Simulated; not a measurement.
# H₂Br (doublet): one geometry, many settings at distance Br1–H2 along a hydrogen transfer = 1.512 Å

Aim: run H₂Br (doublet) at one geometry under a spread of methods and options, and see what each costs and gives.

Computed with an electronic-structure code, Gaussian basis. Level: the settings change from run to run.

9 further runs of the same task are left out: 7 that didn't finish, 2 set aside as unsound or not needed.

## (1) What is computed

The geometry derives from fragments relaxed apart (PBE0/def2-TZVP) and kept rigid, so it is no stationary point. A hydrogen atom is moved between rigid fragments. No spin-orbit coupling is included. The filled d shell of Br may be among the frozen orbitals whatever the setting's name suggests; the logs give the count.

3 atoms, charge 0, spin multiplicity 2.

Atoms are counted from 1 here; the program's logs count them from 0.

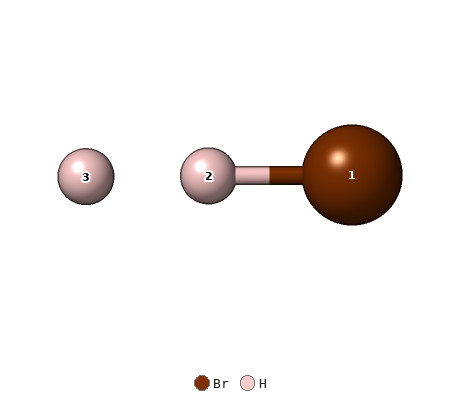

The geometry (bromine brown, hydrogen pink); atoms are numbered from 1 in the order of the file.

## (2) CCSDT/6-31G

Contents of in.yaml:

```yaml
crystal:
  periodic: [false, false, false]
  atoms:
    - {symbol: Br, position_ang: [0.000000, 0.000000, -1.438333]}
    - {symbol: H, position_ang: [0.000000, 0.000000, 0.073667]}
    - {symbol: H, position_ang: [0.000000, 0.000000, 1.364667]}
basis:
  gaussian: {orbitals: 6-31G}
magnetization: {spin_polarized: true, initial_magnetization: 1}
hamiltonian: {xc: {name: B3LYP}, pseudopotentials: {relativity: none}}
correlation: {method: ccsdt, electrons: outside_noble_gas}
output: {forces: true}
```

The run is started by

```
> dft run in.yaml --threads 1 --pin off --events-out ev --progress --plain --max-ram 2393MiB
```

The log of the run (excerpt; [...] marks lines left out):

```text
Functional definition: B3LYP
  name "B3LYP"
  cite "Stephens, Devlin, Chabalowski & Frisch, J. Phys. Chem. 98, 11623 (1994) doi:10.1021/j100096a001"
  cite "Becke, Phys. Rev. A 38, 3098 (1988) doi:10.1103/PhysRevA.38.3098"
  cite "Lee, Yang & Parr, Phys. Rev. B 37, 785 (1988) doi:10.1103/PhysRevB.37.785"
  cite "Vosko, Wilk & Nusair, Can. J. Phys. 58, 1200 (1980) doi:10.1139/p80-159"
[...]
499 factors; integrals over basis functions are off by at most 8.5e-8 eV
[...]
mean field -70066.99673934 eV, -2574.9146370544 hartree, gradient 9.0e-6 eV, S^2 0.756014; 0 other end points of the search recorded, 0 dependent functions left out
14 core orbitals not correlated: weight in the atoms' cores, before any rotation towards them, 1.000 or more for the frozen orbitals, at most 0.000 for the correlated occupied ones
reference -70017.70612480 eV, -2573.1032403806 hartree; 5, 4 occupied and 14, 15 virtual orbitals, 499 factors
second order -1.35560934 eV of doubles, -0.12846535 eV of singles
cycle   1  -1.69122309 eV  change   -2.1e-1 eV  update   4.0e-2
[...]
cycle  12  -1.81491685 eV  change    2.3e-7 eV  update   5.2e-7
[...]
Total energy: -70019.52104165 eV, -2573.1699373446 hartree
Atom 0 at     0.000000     0.000000    -1.438333 Å, force    -0.000000     0.000000    -0.245123 eV/Å
Atom 1 at     0.000000     0.000000     0.073667 Å, force    -0.000000    -0.000000     0.201275 eV/Å
Atom 2 at     0.000000     0.000000     1.364667 Å, force     0.000000     0.000000     0.043848 eV/Å
Dipole moment:    -0.000000    -0.000000     0.294895 e Å
```

Run time: 9 s. Hardware: 1 thread of Arm Neoverse N1, shared host.

From the report: ⟨S²⟩ of the determinant 0.756 (pure doublet: 0.75); correlation -1.8149 eV; T1 0.017; largest double amplitude 0.09. The orbitals are Kohn-Sham ones, so correlation energy and T1 don't compare with those on Hartree-Fock orbitals.

## (3) CCSD on UHF/def2-SVPD

Contents of in.yaml:

```yaml
crystal:
  periodic: [false, false, false]
  atoms:
    - {symbol: Br, position_ang: [0.000000, 0.000000, -1.438333]}
    - {symbol: H, position_ang: [0.000000, 0.000000, 0.073667]}
    - {symbol: H, position_ang: [0.000000, 0.000000, 1.364667]}
basis:
  gaussian: {orbitals: def2-SVPD}
magnetization: {spin_polarized: true, initial_magnetization: 1}
correlation: {method: ccsd, electrons: outside_noble_gas}
```

Same command.

The log of the run (excerpt; [...] marks lines left out):

```text
Functional definition: HF
  name "HF"
  cite "Fock, Z. Phys. 61, 126 (1930) doi:10.1007/BF01340294"
  parent pbe
[...]
555 factors; integrals over basis functions are off by at most 1.1e-3 eV
[...]
mean field -70019.68527594 eV, -2573.1759728433 hartree, gradient 1.3e-6 eV, S^2 0.770099; 1 other end points of the search recorded, 0 dependent functions left out
determinant -70019.68527594 eV, -2573.1759728433 hartree, with singles and doubles -70024.05547321 eV, -2573.3365746310 hartree
determinant -70016.65984060 eV, -2573.0647901456 hartree, with singles and doubles -70021.25645297 eV, -2573.2337125343 hartree
14 core orbitals not correlated: weight in the atoms' cores, before any rotation towards them, 1.000 or more for the frozen orbitals, at most 0.000 for the correlated occupied ones
reference -70019.68527594 eV, -2573.1759728433 hartree; 5, 4 occupied and 38, 39 virtual orbitals, 555 factors
second order -3.88301397 eV of doubles, -0.00000000 eV of singles
cycle   1  -4.36459532 eV  change   -1.7e-1 eV  update   1.5e-2
[...]
cycle  10  -4.37564010 eV  change   -2.9e-6 eV  update   2.1e-6
Total energy: -70024.06091604 eV, -2573.3367746511 hartree
```

It took 3.2 s on 1 thread of Arm Neoverse N1, shared host.

From the report: ⟨S²⟩ of the determinant 0.770 (pure doublet: 0.75); correlation -4.3756 eV; T1 0.013; largest double amplitude 0.05.

## (4) BCCD on ROHF/6-31G*

Contents of in.yaml:

```yaml
crystal:
  periodic: [false, false, false]
  atoms:
    - {symbol: Br, position_ang: [0.000000, 0.000000, -1.438333]}
    - {symbol: H, position_ang: [0.000000, 0.000000, 0.073667]}
    - {symbol: H, position_ang: [0.000000, 0.000000, 1.364667]}
basis:
  gaussian: {orbitals: "6-31G*"}
magnetization: {spin_polarized: false, initial_magnetization: 1}
correlation: {method: bccd, electrons: outside_noble_gas}
scf: {lower_state_search: light}
```

Same command.

The log of the run (excerpt; [...] marks lines left out):

```text
Functional definition: HF
  name "HF"
  cite "Fock, Z. Phys. 61, 126 (1930) doi:10.1007/BF01340294"
  parent pbe
[...]
395 factors; integrals over basis functions are off by at most 8.4e-4 eV
[...]
mean field -70019.42189877 eV, -2573.1662939110 hartree, gradient 1.3e-6 eV, S^2 0.750000; 1 other end points of the search recorded, 0 dependent functions left out
determinant -70019.42189877 eV, -2573.1662939110 hartree, with singles and doubles -70023.25333123 eV, -2573.3070964571 hartree
determinant -70016.30876792 eV, -2573.0518884623 hartree, with singles and doubles -70020.24560080 eV, -2573.1965644025 hartree
14 core orbitals not correlated: weight in the atoms' cores, before any rotation towards them, 1.000 or more for the frozen orbitals, at most 0.000 for the correlated occupied ones
reference -70019.42189877 eV, -2573.1662939110 hartree; 5, 4 occupied and 20, 21 virtual orbitals, 395 factors
second order -3.33042854 eV of doubles, -0.03095363 eV of singles
cycle   1  -3.83203762 eV  change   -7.6e-2 eV  update   8.0e-3
[...]
cycle   9  -3.83350896 eV  change   -1.2e-6 eV  update   3.1e-6
Total energy: -70023.25540773 eV, -2573.3071727670 hartree
```

Wall time 1.8 s (1 thread of Arm Neoverse N1, shared host).

From the report: correlation -3.8335 eV; largest double amplitude 0.08.

## (5) BCCD(T)/6-31G

in.yaml, as its differences from that of step 4:

```diff
@@ -7,5 +7,5 @@
 basis:
-  gaussian: {orbitals: "6-31G*"}
+  gaussian: {orbitals: 6-31G}
 magnetization: {spin_polarized: false, initial_magnetization: 1}
-correlation: {method: bccd, electrons: outside_noble_gas}
-scf: {lower_state_search: light}
+hamiltonian: {xc: {name: B3LYP}}
+correlation: {method: bccd_t, electrons: valence, diis_vectors: 1}
```

The command is unchanged.

The log of the run (excerpt; [...] marks lines left out):

```text
Functional definition: B3LYP
  name "B3LYP"
  cite "Stephens, Devlin, Chabalowski & Frisch, J. Phys. Chem. 98, 11623 (1994) doi:10.1021/j100096a001"
  cite "Becke, Phys. Rev. A 38, 3098 (1988) doi:10.1103/PhysRevA.38.3098"
  cite "Lee, Yang & Parr, Phys. Rev. B 37, 785 (1988) doi:10.1103/PhysRevB.37.785"
  cite "Vosko, Wilk & Nusair, Can. J. Phys. 58, 1200 (1980) doi:10.1139/p80-159"
[...]
323 factors; integrals over basis functions are off by at most 7.3e-4 eV
[...]
mean field -70066.96177498 eV, -2574.9133521381 hartree, gradient 1.9e-6 eV, S^2 0.750000; 0 other end points of the search recorded, 0 dependent functions left out
9 core orbitals not correlated: weight in the atoms' cores, before any rotation towards them, 1.000 or more for the frozen orbitals, at most 0.000 for the correlated occupied ones
reference -70017.60309117 eV, -2573.0994539646 hartree; 10, 9 occupied and 14, 15 virtual orbitals, 323 factors
second order -5.07840406 eV of doubles, -0.19550079 eV of singles
cycle   1  -5.18645627 eV  change    8.8e-2 eV  update   4.2e-2
[...]
cycle  12  -5.31566922 eV  change   -2.1e-5 eV  update   1.2e-5
perturbative correction -0.04099341 eV, -0.0015064799 hartree
Total energy: -70022.95975380 eV, -2573.2963076852 hartree
```

Run time: 2.7 s. Hardware: 1 thread of Arm Neoverse N1, shared host.

From the report: correlation -5.3567 eV; largest double amplitude 0.09.

## (6) CCSDT(Q) on ROHF/STO-3G

in.yaml, as its differences from that of step 5:

```diff
@@ -7,5 +7,5 @@
 basis:
-  gaussian: {orbitals: 6-31G}
+  gaussian: {orbitals: STO-3G}
 magnetization: {spin_polarized: false, initial_magnetization: 1}
-hamiltonian: {xc: {name: B3LYP}}
-correlation: {method: bccd_t, electrons: valence, diis_vectors: 1}
+correlation: {method: ccsdt_q, electrons: outside_noble_gas}
+output: {forces: true}
```

Launched as before.

The log of the run (excerpt; [...] marks lines left out):

```text
Functional definition: HF
  name "HF"
  cite "Fock, Z. Phys. 61, 126 (1930) doi:10.1007/BF01340294"
  parent pbe
[...]
218 factors; integrals over basis functions are off by at most 5.3e-8 eV
[...]
mean field -69271.51754688 eV, -2545.6813159267 hartree, gradient 9.9e-6 eV, S^2 0.750000; 0 other end points of the search recorded, 0 dependent functions left out
[...]
14 core orbitals not correlated: weight in the atoms' cores, before any rotation towards them, 0.999 or more for the frozen orbitals, at most 0.000 for the correlated occupied ones
reference -69271.51754688 eV, -2545.6813159267 hartree; 5, 4 occupied and 1, 2 virtual orbitals, 218 factors
second order -0.40748539 eV of doubles, -0.03314957 eV of singles
cycle   1  -0.59579437 eV  change   -1.5e-1 eV  update   4.2e-2
[...]
cycle  11  -0.73458184 eV  change    1.5e-7 eV  update   1.1e-7
perturbative correction 0.00000000 eV, 0.0000000000 hartree
[...]
Total energy: -69272.25212871 eV, -2545.7083113113 hartree
Atom 0 at     0.000000     0.000000    -1.438333 Å, force    -0.000000     0.000000     0.379520 eV/Å
Atom 1 at     0.000000     0.000000     0.073667 Å, force     0.000000    -0.000000    -0.241224 eV/Å
Atom 2 at     0.000000     0.000000     1.364667 Å, force     0.000000     0.000000    -0.138296 eV/Å
Dipole moment:     0.000000    -0.000000     0.278439 e Å
```

Run time: 3.1 s. Hardware: 1 thread of Arm Neoverse N1, shared host.

From the report: correlation -0.7346 eV; T1 0.023; largest double amplitude 0.12.

## (7) CISD/def2-mTZVP

in.yaml, as its differences from that of step 6:

```diff
@@ -7,5 +7,4 @@
 basis:
-  gaussian: {orbitals: STO-3G}
+  gaussian: {orbitals: def2-mTZVP}
 magnetization: {spin_polarized: false, initial_magnetization: 1}
-correlation: {method: ccsdt_q, electrons: outside_noble_gas}
-output: {forces: true}
+correlation: {active_space: {ras: {orbitals: [18, 1, 23], electrons: 37, max_holes: 2, max_particles: 2}, fixed_orbitals: true}}
```

Same command.

The log of the run:

```text
Functional definition: HF
  name "HF"
  cite "Fock, Z. Phys. 61, 126 (1930) doi:10.1007/BF01340294"
  parent pbe
  exchange = exact_x
  correlation = 0
393 factors; integrals over basis functions are off by at most 4.0e-4 eV
mean field evaluation 1: about -70026.8725 eV, gradient 9.6e0 eV
mean field evaluation 2: about -70026.8970 eV, gradient 9.7e0 eV
mean field evaluation 4: about -70027.7868 eV, gradient 2.1e0 eV
mean field evaluation 8: about -70027.8555 eV, gradient 1.4e-1 eV
mean field -70027.85559949 eV, -2573.4762266960 hartree, gradient 6.9e-6 eV, S^2 0.750000; 0 other end points of the search recorded, 0 dependent functions left out
reference -70027.85559949 eV, -2573.4762266960 hartree; 19, 18 occupied and 23, 24 virtual orbitals, 393 factors
state -70035.47093320 eV, -2573.7560850480 hartree
Total energy: -70035.47093320 eV, -2573.7560850480 hartree
```

Wall time 93 s (1 thread of Arm Neoverse N1, shared host); peak memory 0.33 GiB.

From the report: 118,742 determinants.

## (8) The runs in one table

```csv
level,correlated,functions,energy (eV),time
CCSDT/6-31G (on B3LYP orbitals),outside noble gas,33,-70019.5210,9 s
CCSD on UHF/def2-SVPD,outside noble gas,57,-70024.0609,3.2 s
BCCD on ROHF/6-31G*,outside noble gas,39,-70023.2554,1.8 s
BCCD(T)/6-31G (on B3LYP orbitals),valence,33,-70022.9598,2.7 s
CCSDT(Q) on ROHF/STO-3G,outside noble gas,20,-69272.2521,3.1 s
CISD/def2-mTZVP,all,42,-70035.4709,93 s
```

## (9) What came out

| quantity | value |
| --- | --- |
| runs | 6 |
| quickest | BCCD on ROHF/6-31G*, 1.8 s |
| slowest | CISD/def2-mTZVP, 93 s |

**Reading.** Total energies in different bases, with other cores or another treatment of relativity can't be set against each other. CISD/def2-mTZVP took 53 times as long as BCCD on ROHF/6-31G*; the jobs differ in more than the method.
